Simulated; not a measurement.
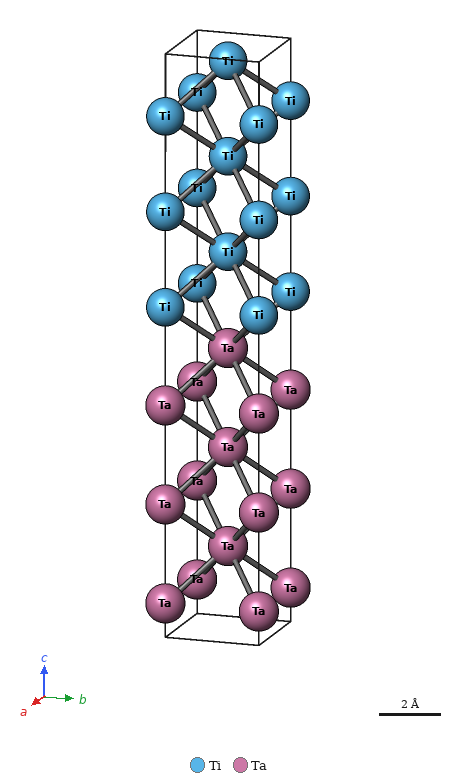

Figure 1. The starting structure (ball-and-stick view of the reduced cell, seen slightly off an axis). An atom can appear more than once, as a periodic image. Near neighbours in the periodic cell (some may lie outside the picture): Ti has 4 Ta at 2.83 Å and 4 Ti at 2.82 Å; Ti has 8 Ti at 2.82 Å; Ta has 4 Ta at 2.85 Å and 4 Ti at 2.83 Å; Ta has 8 Ta at 2.85 Å.

# Run report: TaTi, geometry relaxation (part 1 of 3)

The run: geometry relaxation of TaTi (interface cell, 12 atoms in the cell). Method and program: DFT r2SCAN, scalar-relativistic, plane waves, PAW, no spin polarisation.

The structure derives from an entry of the Crystallography Open Database. It belongs to a series of runs on one base structure; here: coherent stack.

**Output**
```
Engine: dft, x86_64-unknown-linux-gnu
Pseudopotentials: kind: paw
Pseudopotential: Ti, paw, valence charge 12, recommended cutoff 500 eV (meta_gga), Ti.paw
Pseudopotential: Ta, paw, valence charge 13, recommended cutoff 500 eV (meta_gga), Ta.paw
Functional definition: r2SCAN
  parameter k0 = 0.174
  parameter k1 = 0.065
  parameter a1 = 4.9479
  exchange = r2scan_x(k0 = k0, k1 = k1, a1 = a1)
  correlation = r2scan_c
Crystal: 12 atoms, lattice volume = 210.079 Å³
Basis set: ecut = 500 eV, 5317 PW (Γ), exchange–correlation on 96×96×1000 points (64 copies of the dense FFT grid, shifted against one another)
Bands: 90, of which v1, the nominal top of the filled ones, is band 75 counted from 1 (74 counted from 0)
Symmetry: 4 space group operations
Space group: C2/m (ITA 12), of the structure as read, at distance tolerance 5.9e-5 Å
k-points: 72 of 242
Non-local potential: Ti, projectors of the file, l = 0: 3, l = 1: 2, l = 2: 3, l = 3: 1
Non-local potential: Ta, projectors of the file, l = 0: 3, l = 1: 2, l = 2: 2, l = 3: 1
PAW form: soft (Blöchl's): semilocal exchange-correlation on the pseudo side does not see the compensation charge
PAW frozen core: Ti, regenerated for the run's functional (the file was generated under x = pbe(κ = 0.804, μ = 0.2195149727645171), c = pbe(β = 0.06672455060314922))
PAW frozen core: Ta, regenerated for the run's functional (the file was generated under x = pbe(κ = 0.804, μ = 0.2195149727645171), c = pbe(β = 0.06672455060314922))
PAW one-centre angular grid: Ti, 590 points (default); XC on 160 Gauss nodes
PAW one-centre angular grid: Ta, 590 points (default); XC on 160 Gauss nodes
Initial density: superposition of atomic densities (neutral atoms: chi_scale 0, normalization atom), corrected by the library's trained network
Initial wavefunctions: pseudopotential atomic-orbital guess
Functional: x = r2scan, c = r2scan; τ floored in thin density (d = 2e-4 eV/Å³)
SCF iter   1: F=—  HF=-74691.835153 eV  |F-HF|=—  |Δ(HF+E_count)|=         —  Δρ=3.96e-2  dr2=1.16e2  dr2_τ=3.68e-1  ethr=1.77e-3  ⟨swp⟩=6.3  Hψ=26352  notcnv=0
preconditioner: auto → Kerker (q_TF=auto, 2.579 Å⁻¹)  [metal: Δε(μ)=0.001 eV  Ē_g=3.500 eV  σ=0.100 eV  W_gap=0.01  n_scr=60 (ndim 8)  ℏωp=18.8 eV  f_vac=0.000  D(μ)=20.54/eV (n_scr^D=246)]
SCF iter   2: F=—  HF=-74691.463637 eV  |F-HF|=—  |Δ(HF+E_count)|=   3.72e-1  Δρ=3.66e-2  dr2=4.61e1  dr2_τ=5.55e-1  ethr=1.77e-3  ⟨swp⟩=3.3  Hψ=12487  notcnv=0  defer=386
SCF iter   3: F=—  HF=-74691.225511 eV  |F-HF|=—  |Δ(HF+E_count)|=   2.38e-1  Δρ=8.61e-3  dr2=4.43e0  dr2_τ=2.25e-2  ethr=1.77e-3  ⟨swp⟩=2.9  Hψ=10398  notcnv=0  defer=398
SCF iter   4: F=—  HF=-74691.205632 eV  |F-HF|=—  |Δ(HF+E_count)|=   1.99e-2  Δρ=3.13e-3  dr2=4.93e-1  dr2_τ=2.45e-3  ethr=1.77e-3  ⟨swp⟩=2.0  Hψ=7067  notcnv=0  defer=371
SCF iter   5: F=—  HF=-74691.214031 eV  |F-HF|=—  |Δ(HF+E_count)|=   8.40e-3  Δρ=3.05e-3  dr2=3.61e-1  dr2_τ=1.61e-3  ethr=3.29e-4  ⟨swp⟩=1.9  Hψ=6388  notcnv=0  defer=371
SCF iter   6: F=—  HF=-74691.211877 eV  |F-HF|=—  |Δ(HF+E_count)|=   2.15e-3  Δρ=1.35e-3  dr2=4.07e-2  dr2_τ=2.28e-4  ethr=2.40e-4  ⟨swp⟩=1.0  Hψ=6109  notcnv=0  defer=371
SCF iter   7: F=—  HF=-74691.211877 eV  |F-HF|=—  |Δ(HF+E_count)|=   3.71e-7  Δρ=5.47e-4  dr2=1.82e-2  dr2_τ=6.93e-5  ethr=2.71e-5  ⟨swp⟩=1.0  Hψ=6109  notcnv=0  defer=371
SCF iter   8: F=—  HF=-74691.211842 eV  |F-HF|=—  |Δ(HF+E_count)|=   3.47e-5  Δρ=2.38e-4  dr2=1.57e-4  dr2_τ=1.42e-5  ethr=1.22e-5  ⟨swp⟩=1.0  Hψ=6149  notcnv=0  defer=371
SCF iter   9: F=—  HF=-74691.211865 eV  |F-HF|=—  |Δ(HF+E_count)|=   2.30e-5  Δρ=1.39e-4  dr2=3.20e-4  dr2_τ=1.70e-6  ethr=1.05e-7  ⟨swp⟩=1.1  Hψ=6117  notcnv=0  defer=371
SCF iter  10: F=—  HF=-74691.211864 eV  |F-HF|=—  |Δ(HF+E_count)|=   1.46e-6  Δρ=8.89e-5  dr2=1.82e-4  dr2_τ=4.49e-7  ethr=1.05e-7  ⟨swp⟩=1.0  Hψ=6109  notcnv=0  defer=371
SCF iter  11: F=—  HF=-74691.211857 eV  |F-HF|=—  |Δ(HF+E_count)|=   7.03e-6  Δρ=2.76e-5  dr2=2.18e-5  dr2_τ=4.08e-8  ethr=1.05e-7  ⟨swp⟩=1.0  Hψ=6109  notcnv=0  defer=371
SCF iter  12: F=—  HF=-74691.211942 eV  |F-HF|=—  |Δ(HF+E_count)|=   8.49e-5  Δρ=4.77e-6  dr2=2.85e-7  dr2_τ=3.24e-9  ethr=1.46e-8  ⟨swp⟩=1.0  Hψ=6444  notcnv=0  defer=371
SCF iter  13: F=-74691.211942 eV  HF=-74691.211942 eV  |F-HF|=8.01e-8  |Δ(HF+E_count)|=   9.33e-9  Δρ=2.33e-6  dr2=8.40e-8  dr2_τ=1.19e-9  ethr=6.67e-11  ⟨swp⟩=17.2  Hψ=44551  notcnv=0
SCF 1 converged in 13 iterations: F = -74691.211942 eV  dr2 = 8.40e-8
  greatest PAW one-centre occupation: 1.000 electrons in one spin orbital (limit 2), on the Ti atom at site 5 (counted from 0), in its partial waves of l = 1
relax step   1: F+E_penalty+E_count = -74691.21194156 eV  Δ(F+E_penalty+E_count) = +0.000e0 eV  max|allowed force component| = 2.233e-1 eV/Å  Δτ_max = 0.0000 Å  P = +1.070 GPa  Ω = 210.079 Å³  fix = [a, b, gamma]  reactions: a +1.765, b +1.765 GPa; gamma +0.018 GPa/rad  (13 SCF iters, dr2 threshold 1.00e-7 eV, accepted)
Crystal: 12 atoms, lattice volume = 208.907 Å³
Basis set: ecut = 500 eV, 5285 PW (Γ), exchange–correlation on 96×96×1000 points (64 copies of the dense FFT grid, shifted against one another)
Initial density: handed on by an earlier stage of this run
Initial wavefunctions: those handed on with the density
SCF iter   1: F=—  HF=-74690.253233 eV  |F-HF|=—  |Δ(HF+E_count)|=         —  Δρ=1.77e-2  dr2=1.23e1  dr2_τ=2.86e0  ethr=3.10e-3  ⟨swp⟩=11.6  Hψ=23316  notcnv=0  defer=6
preconditioner: auto → Kerker (q_TF=auto, 2.582 Å⁻¹)  [metal: Δε(μ)=0.005 eV  Ē_g=3.367 eV  σ=0.100 eV  W_gap=0.03  n_scr=60 (ndim 8)  ℏωp=18.9 eV  f_vac=0.000  D(μ)=20.28/eV (n_scr^D=238)]
SCF iter   2: F=—  HF=-74691.181196 eV  |F-HF|=—  |Δ(HF+E_count)|=   9.28e-1  Δρ=1.15e-2  dr2=2.78e0  dr2_τ=7.97e-2  ethr=3.10e-3  ⟨swp⟩=2.6  Hψ=8164  notcnv=0  defer=380
SCF iter   3: F=—  HF=-74691.171270 eV  |F-HF|=—  |Δ(HF+E_count)|=   9.93e-3  Δρ=4.26e-3  dr2=3.90e-1  dr2_τ=4.75e-3  ethr=1.85e-3  ⟨swp⟩=2.3  Hψ=6958  notcnv=0  defer=379
SCF iter   4: F=—  HF=-74691.166501 eV  |F-HF|=—  |Δ(HF+E_count)|=   4.77e-3  Δρ=2.94e-3  dr2=7.94e-2  dr2_τ=1.86e-3  ethr=2.60e-4  ⟨swp⟩=2.1  Hψ=7103  notcnv=0  defer=381
SCF iter   5: F=—  HF=-74691.164414 eV  |F-HF|=—  |Δ(HF+E_count)|=   2.09e-3  Δρ=1.28e-3  dr2=9.16e-3  dr2_τ=4.08e-4  ethr=5.29e-5  ⟨swp⟩=2.0  Hψ=7022  notcnv=0  defer=381
SCF iter   6: F=—  HF=-74691.164522 eV  |F-HF|=—  |Δ(HF+E_count)|=   1.08e-4  Δρ=1.04e-3  dr2=1.27e-2  dr2_τ=2.29e-4  ethr=6.11e-6  ⟨swp⟩=2.0  Hψ=6998  notcnv=0  defer=381
SCF iter   7: F=—  HF=-74691.164323 eV  |F-HF|=—  |Δ(HF+E_count)|=   1.99e-4  Δρ=2.58e-4  dr2=1.61e-4  dr2_τ=6.95e-6  ethr=6.11e-6  ⟨swp⟩=1.1  Hψ=6131  notcnv=0  defer=381
SCF iter   8: F=—  HF=-74691.164418 eV  |F-HF|=—  |Δ(HF+E_count)|=   9.47e-5  Δρ=1.22e-4  dr2=4.76e-4  dr2_τ=4.63e-6  ethr=1.07e-7  ⟨swp⟩=2.1  Hψ=8350  notcnv=0  defer=379
SCF iter   9: F=—  HF=-74691.164417 eV  |F-HF|=—  |Δ(HF+E_count)|=   5.72e-7  Δρ=3.01e-5  dr2=7.40e-6  dr2_τ=1.47e-7  ethr=1.07e-7  ⟨swp⟩=1.0  Hψ=6118  notcnv=0  defer=379
SCF iter  10: F=-74691.164417 eV  HF=-74691.164417 eV  |F-HF|=3.51e-7  |Δ(HF+E_count)|=   1.88e-7  Δρ=9.90e-6  dr2=5.24e-7  dr2_τ=4.61e-8  ethr=8.00e-10  ⟨swp⟩=17.8  Hψ=51856  notcnv=0
SCF 2 converged in 10 iterations: F = -74691.164417 eV  dr2 = 5.24e-7
relax step   2: F+E_penalty+E_count = -74691.16441688 eV  Δ(F+E_penalty+E_count) = +4.752e-2 eV  max|allowed force component| = 4.745e-1 eV/Å  Δτ_max = 0.1127 Å  P = +3.057 GPa  Ω = 208.907 Å³  energy of the carried Pulay correction = +5.281e-4 eV  fix = [a, b, gamma]  (10 SCF iters, dr2 threshold 1.20e-6 eV, rejected (line search))
Crystal: 12 atoms, lattice volume = 210.663 Å³
SCF iter   1: F=—  HF=-74690.799388 eV  |F-HF|=—  |Δ(HF+E_count)|=         —  Δρ=1.36e-2  dr2=9.06e0  dr2_τ=1.12e0  ethr=3.10e-3  ⟨swp⟩=12.2  Hψ=25301  notcnv=0  defer=5
preconditioner: auto → Kerker (q_TF=auto, 2.578 Å⁻¹)  [metal: Δε(μ)=0.002 eV  Ē_g=3.230 eV  σ=0.100 eV  W_gap=0.01  n_scr=60 (ndim 8)  ℏωp=18.8 eV  f_vac=0.000  D(μ)=25.46/eV (n_scr^D=392)]
SCF iter   2: F=—  HF=-74691.283652 eV  |F-HF|=—  |Δ(HF+E_count)|=   4.84e-1  Δρ=1.43e-2  dr2=7.78e0  dr2_τ=7.73e-2  ethr=3.10e-3  ⟨swp⟩=2.2  Hψ=8015  notcnv=0  defer=376
SCF iter   3: F=—  HF=-74691.231575 eV  |F-HF|=—  |Δ(HF+E_count)|=   5.21e-2  Δρ=2.97e-3  dr2=7.74e-2  dr2_τ=3.19e-3  ethr=3.10e-3  ⟨swp⟩=2.1  Hψ=7095  notcnv=0  defer=367
SCF iter   4: F=—  HF=-74691.231690 eV  |F-HF|=—  |Δ(HF+E_count)|=   1.15e-4  Δρ=2.30e-3  dr2=4.62e-2  dr2_τ=1.45e-3  ethr=5.16e-5  ⟨swp⟩=2.0  Hψ=7013  notcnv=0  defer=375
SCF iter   5: F=—  HF=-74691.230575 eV  |F-HF|=—  |Δ(HF+E_count)|=   1.11e-3  Δρ=1.05e-3  dr2=1.38e-2  dr2_τ=1.88e-4  ethr=3.08e-5  ⟨swp⟩=1.7  Hψ=6362  notcnv=0  defer=370
SCF iter   6: F=—  HF=-74691.230780 eV  |F-HF|=—  |Δ(HF+E_count)|=   2.05e-4  Δρ=7.07e-4  dr2=5.00e-3  dr2_τ=1.28e-4  ethr=9.21e-6  ⟨swp⟩=1.8  Hψ=6291  notcnv=0  defer=370
SCF iter   7: F=—  HF=-74691.230699 eV  |F-HF|=—  |Δ(HF+E_count)|=   8.10e-5  Δρ=2.82e-4  dr2=3.04e-3  dr2_τ=6.47e-6  ethr=3.33e-6  ⟨swp⟩=1.4  Hψ=6178  notcnv=0  defer=370
SCF iter   8: F=—  HF=-74691.230688 eV  |F-HF|=—  |Δ(HF+E_count)|=   1.11e-5  Δρ=8.30e-5  dr2=4.49e-5  dr2_τ=1.34e-6  ethr=2.02e-6  ⟨swp⟩=1.0  Hψ=6102  notcnv=0  defer=370
SCF iter   9: F=—  HF=-74691.230682 eV  |F-HF|=—  |Δ(HF+E_count)|=   6.11e-6  Δρ=2.46e-5  dr2=1.05e-5  dr2_τ=1.06e-7  ethr=2.99e-8  ⟨swp⟩=1.9  Hψ=6666  notcnv=0  defer=370
SCF iter  10: F=—  HF=-74691.230770 eV  |F-HF|=—  |Δ(HF+E_count)|=   8.74e-5  Δρ=1.01e-5  dr2=1.48e-6  dr2_τ=3.04e-8  ethr=7.00e-9  ⟨swp⟩=1.2  Hψ=6504  notcnv=0  defer=370
SCF iter  11: F=—  HF=-74691.230770 eV  |F-HF|=—  |Δ(HF+E_count)|=   2.02e-8  Δρ=3.74e-6  dr2=6.31e-8  dr2_τ=8.46e-9  ethr=9.87e-10  ⟨swp⟩=2.0  Hψ=7368  notcnv=0  defer=370
SCF iter  12: F=—  HF=-74691.230770 eV  |F-HF|=—  |Δ(HF+E_count)|=   2.98e-9  Δρ=1.00e-6  dr2=1.59e-8  dr2_τ=1.67e-10  ethr=4.21e-11  ⟨swp⟩=2.0  Hψ=7973  notcnv=0  defer=370
SCF iter  13: F=—  HF=-74691.230770 eV  |F-HF|=—  |Δ(HF+E_count)|=  1.60e-10  Δρ=1.19e-6  dr2=1.26e-8  dr2_τ=2.49e-10  ethr=1.06e-11  ⟨swp⟩=2.0  Hψ=6890  notcnv=0  defer=370
SCF iter  14: F=—  HF=-74691.230770 eV  |F-HF|=—  |Δ(HF+E_count)|=  3.20e-10  Δρ=2.16e-7  dr2=1.40e-9  dr2_τ=1.17e-11  ethr=8.37e-12  ⟨swp⟩=1.3  Hψ=6171  notcnv=0  defer=370
SCF iter  15: F=-74691.230770 eV  HF=-74691.230770 eV  |F-HF|=2.33e-10  |Δ(HF+E_count)|=  2.91e-11  Δρ=1.68e-7  dr2=1.93e-10  dr2_τ=6.19e-12  ethr=1.00e-12  ⟨swp⟩=14.9  Hψ=33751  notcnv=0
SCF 3 converged in 15 iterations: F = -74691.230770 eV  dr2 = 1.93e-10
relax step   3: F+E_penalty+E_count = -74691.23076966 eV  Δ(F+E_penalty+E_count) = -1.883e-2 eV  max|allowed force component| = 4.959e-2 eV/Å  Δτ_max = 0.0532 Å  P = +1.001 GPa  Ω = 210.663 Å³  energy of the carried Pulay correction = -2.621e-4 eV  fix = [a, b, gamma]  reactions: a +1.573, b +1.573 GPa; gamma +0.016 GPa/rad  (15 SCF iters, accepted)
Crystal: 12 atoms, lattice volume = 210.617 Å³
iter 1 solved again at ethr=9.40e-5 eV; its pass at ethr=3.10e-3 eV (dr2=1.41e-1 eV) is discarded
SCF iter   1: F=—  HF=-74691.221212 eV  |F-HF|=—  |Δ(HF+E_count)|=         —  Δρ=2.64e-3  dr2=1.40e-1  dr2_τ=2.47e-2  ethr=9.40e-5  ⟨swp⟩=1.1  Hψ=25557  notcnv=0
preconditioner: auto → Kerker (q_TF=auto, 2.578 Å⁻¹)  [metal: Δε(μ)=0.003 eV  Ē_g=3.274 eV  σ=0.100 eV  W_gap=0.02  n_scr=60 (ndim 8)  ℏωp=18.8 eV  f_vac=0.000  D(μ)=21.96/eV (n_scr^D=286)]
SCF iter   2: F=—  HF=-74691.233892 eV  |F-HF|=—  |Δ(HF+E_count)|=   1.27e-2  Δρ=3.22e-3  dr2=7.00e-2  dr2_τ=2.78e-3  ethr=9.31e-5  ⟨swp⟩=2.6  Hψ=8171  notcnv=0
SCF iter   3: F=—  HF=-74691.231639 eV  |F-HF|=—  |Δ(HF+E_count)|=   2.25e-3  Δρ=7.49e-4  dr2=2.53e-3  dr2_τ=5.33e-5  ethr=4.66e-5  ⟨swp⟩=1.5  Hψ=6655  notcnv=0  defer=1
SCF iter   4: F=—  HF=-74691.231488 eV  |F-HF|=—  |Δ(HF+E_count)|=   1.51e-4  Δρ=3.23e-4  dr2=2.22e-3  dr2_τ=1.69e-5  ethr=1.69e-6  ⟨swp⟩=2.0  Hψ=7061  notcnv=0  defer=1
SCF iter   5: F=—  HF=-74691.231445 eV  |F-HF|=—  |Δ(HF+E_count)|=   4.36e-5  Δρ=1.73e-4  dr2=2.02e-4  dr2_τ=7.28e-6  ethr=1.48e-6  ⟨swp⟩=1.0  Hψ=6476  notcnv=0  defer=1
SCF iter   6: F=—  HF=-74691.231442 eV  |F-HF|=—  |Δ(HF+E_count)|=   2.21e-6  Δρ=7.52e-5  dr2=2.79e-5  dr2_τ=1.69e-6  ethr=1.35e-7  ⟨swp⟩=2.0  Hψ=7647  notcnv=0  defer=1
SCF iter   7: F=—  HF=-74691.231522 eV  |F-HF|=—  |Δ(HF+E_count)|=   7.97e-5  Δρ=2.27e-5  dr2=3.21e-6  dr2_τ=7.05e-8  ethr=1.86e-8  ⟨swp⟩=2.0  Hψ=7575  notcnv=0  defer=1
SCF iter   8: F=—  HF=-74691.231522 eV  |F-HF|=—  |Δ(HF+E_count)|=   1.81e-7  Δρ=6.48e-6  dr2=2.62e-7  dr2_τ=4.01e-9  ethr=2.14e-9  ⟨swp⟩=1.3  Hψ=6507  notcnv=0  defer=1
SCF iter   9: F=-74691.231522 eV  HF=-74691.231522 eV  |F-HF|=6.34e-8  |Δ(HF+E_count)|=   1.41e-8  Δρ=3.29e-6  dr2=7.08e-8  dr2_τ=4.34e-9  ethr=1.02e-10  ⟨swp⟩=12.6  Hψ=43421  notcnv=0
SCF 4 converged in 9 iterations: F = -74691.231522 eV  dr2 = 7.08e-8
relax step   4: F+E_penalty+E_count = -74691.23152236 eV  Δ(F+E_penalty+E_count) = -7.527e-4 eV  max|allowed force component| = 1.121e-2 eV/Å  Δτ_max = 0.0111 Å  P = +1.110 GPa  Ω = 210.617 Å³  energy of the carried Pulay correction = -2.414e-4 eV  fix = [a, b, gamma]  reactions: a +1.655, b +1.655 GPa; gamma +0.016 GPa/rad  (9 SCF iters, dr2 threshold 1.54e-7 eV, accepted)
Initial wavefunctions: pseudopotential atomic-orbital guess (no wavefunctions were taken with the density)
iter 1 solved again at ethr=4.80e-7 eV; its pass at ethr=3.10e-3 eV (dr2=7.20e-4 eV) is discarded
```

Cost: the r2SCAN cell relaxation behind this (12 atoms in its input) took 5.8 min (wall time) on 2 threads of Intel Xeon 6975P-C (Granite Rapids), with a peak memory of 1.9 GiB. Command: `dft run input.yaml --threads 2 --pin off --max-ram 5120MiB --backend cpu --events-out ev --progress --plain --runs-dir out`. The host was shared, so the time is rough. The program was a development build.
